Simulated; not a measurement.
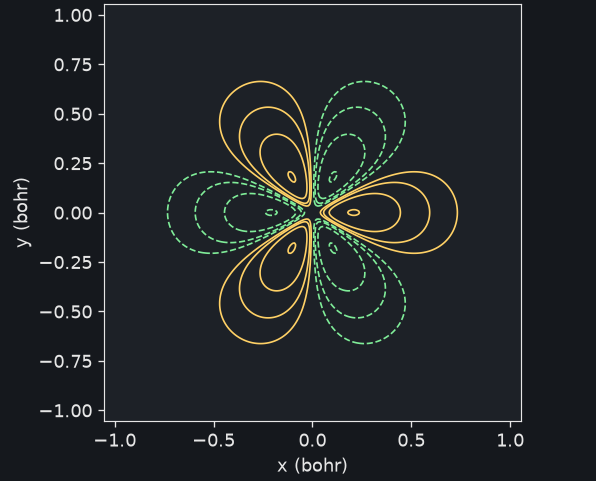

Figure 1. The 4f(x(x²−3y²)) orbital. In the xy plane through the nucleus, contours of ψ are drawn, solid for positive and dashed for negative values, each about twice the one before. The radial function comes from the spherical calculation and is multiplied by a real spherical harmonic; the overall sign is chosen so that the largest lobe of P(r) is positive; at the scalar-relativistic level it is the large component. It has three nodal planes that hold the z axis and no radial node. The maximum of P² lies at 0.314 bohr, ⟨r⟩ = 0.397 bohr, 90 % of the charge lies within 0.622 bohr, and the eigenvalue is −249.8 eV, with 14 electrons in the shell.

**Run report: Fr⁺, atomic calculation**

The francium ion Fr⁺ in the configuration [Rn]. Computed at this level: scalar-relativistic Kohn-Sham, MS2 meta-GGA, spin-unpolarised, spherical densities, finite nucleus (the in-house radial solver).

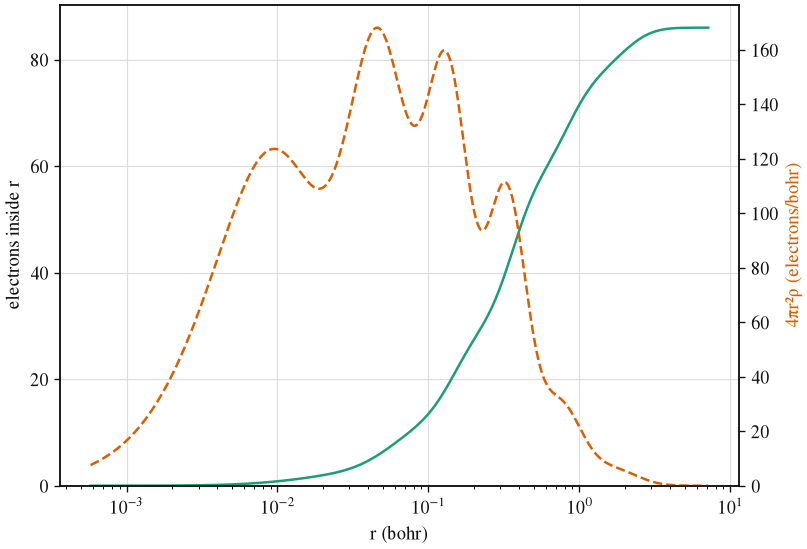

Figure 2. The number of electrons inside radius r (solid) and the radial density 4πr²ρ (dashed). The count levels off at 86 electrons. Half of them lie within 0.351 bohr, 90 % within 1.41 bohr and 99 % within 3.07 bohr. The radial density has minima at 0.0189, 0.0811 and 0.228 bohr, where the count stands at 1.9, 10.9 and 30.0; these part the shells that the density resolves.

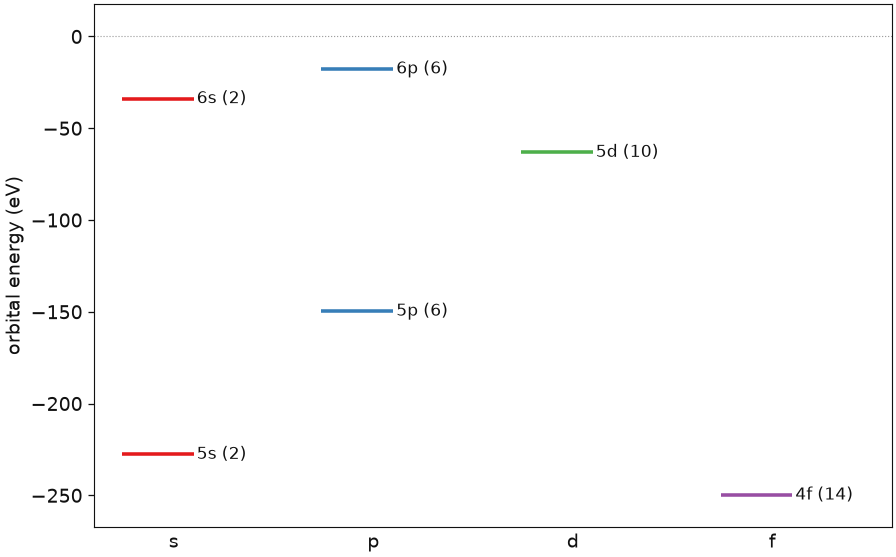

Figure 3. The outer levels are drawn by angular momentum (occupations in brackets). The highest occupied level is 6p at −17.7 eV. From the top down the occupied levels run 6p (−17.7 eV), 6s (−33.9 eV), 5d (−63.1 eV), 5p (−149.7 eV), 5s (−227.7 eV), 4f (−249.8 eV). The semi-empirical ionisation energy (NIST) is 22.4 eV; minus the highest level, 17.7 eV, lies 21 % below it, as is usual for a semilocal functional, whose potential decays too fast.

Input and output of the run follow.

Input file:
```
Z 87
configuration [Rn] 7s0 5f0
relativity scalar-relativistic
functional ms2,regtpss
spin unpolarised
nucleus finite rms 5.6951 fm
c 137.035999084
```

Energies in input and log are in hartree, lengths in bohr (the nuclear radius in fm).

Output:
```
1s      1   2.0000       -3725.57089726
2s      1   2.0000        -682.17718540
2p      1   6.0000        -576.64181413
3s      1   2.0000        -168.62429550
3p      1   6.0000        -138.80526278
3d      1  10.0000        -110.67276476
4s      1   2.0000         -41.07919842
4p      1   6.0000         -31.29873938
4d      1  10.0000         -20.67702923
4f      1  14.0000          -9.18132526
5s      1   2.0000          -8.36757722
5p      1   6.0000          -5.50088033
5d      1  10.0000          -2.32057318
6s      1   2.0000          -1.24515467
6p      1   6.0000          -0.65015395
7s      1   0.0000          -0.19723729
5f      1   0.0000          -0.03308140
Etot -24247.752242263516
Ekin 27894.417180857927
Encl -60873.14196819701
Eh 9157.11943595589
Exc -426.146890880324
err 4.232848359249106e-06
it 11
```

Orbitals:

| orbital | occupation | energy (eV) | ⟨r⟩ (bohr) | outer maximum (bohr) |
| --- | --- | --- | --- | --- |
| 1s | 2 | −101377.9 | 0.01480 | 0.00895 |
| 2s | 2 | −18563.0 | 0.06219 | 0.0525 |
| 2p | 6 | −15691.2 | 0.05719 | 0.0443 |
| 3s | 2 | −4588.5 | 0.1604 | 0.148 |
| 3p | 6 | −3777.1 | 0.1635 | 0.150 |
| 3d | 10 | −3011.6 | 0.1484 | 0.122 |
| 4s | 2 | −1117.8 | 0.3500 | 0.332 |
| 4p | 6 | −851.682 | 0.3747 | 0.352 |
| 4d | 10 | −562.651 | 0.3912 | 0.356 |
| 4f | 14 | −249.837 | 0.3972 | 0.314 |
| 5s | 2 | −227.693 | 0.7513 | 0.705 |
| 5p | 6 | −149.687 | 0.8476 | 0.783 |
| 5d | 10 | −63.146 | 1.033 | 0.905 |
| 6s | 2 | −33.882 | 1.781 | 1.59 |
| 6p | 6 | −17.692 | 2.227 | 1.94 |

Summary:

| quantity | value |
| --- | --- |
| outcome | converged |
| total energy | −24247.7522 hartree |
| kinetic energy | 27894.4172 hartree |
| electron–nucleus energy | −60873.1420 hartree |
| Hartree energy | 9157.1194 hartree |
| exchange–correlation energy | −426.146891 hartree |
| radius at density 0.001 e/bohr³ | 4.18 bohr |
| SCF iterations | 11 |
| hardware | 1 CPU thread, shared host |

The run behind this took 0.19 s (wall time) on one thread (processor not recorded).
